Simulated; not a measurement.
# Which transitions make the dielectric constant of PbS?

Galena (PbS), cubic, space group Fm3̄m (No. 225), a = 5.931 Å. The program computed the response with PBE, from independent transitions between the bands, on a mesh of 10 × 10 × 10 k-points, with Gaussian lines of 0.17 eV full width.

By the Kramers–Kronig relation, ε₂ at all energies fixes ε₁ at zero, which with the ions held still is ε∞.

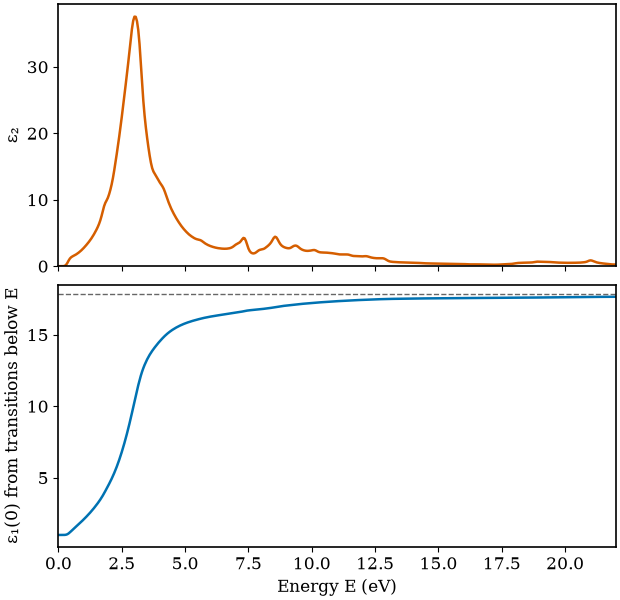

The lower curve adds up the transitions by ε₁(0) = 1 + (2/π) ∫ ε₂(E)/E dE, from zero to the energy on the axis. The dashed line marks where the run's own curve of ε₁ starts, 17.86. Half of what exceeds 1 is reached at 2.9 eV; transitions above 8 eV add 1.07. The integral ends at 17.65, so a small part comes from transitions beyond the plot. Weighted with E instead of 1/E, the same integral counts electrons: up to 22 eV it comes to 10.4 electrons for each PbS.

Local fields, left out here, as a rule lower ε∞. Two errors of the gap work against each other: PBE as a rule makes it too small, and leaving out spin–orbit coupling, which is sizeable for Pb, as a rule makes it too large.

Measured cost: 2.6 s on 4 threads of AMD EPYC 9B45 (Zen 5), shared host (SCF and optical response, PBE, PbS, 2 atoms, k-mesh 7×7×7, cutoff 420 eV, dense mesh 10×10×10).
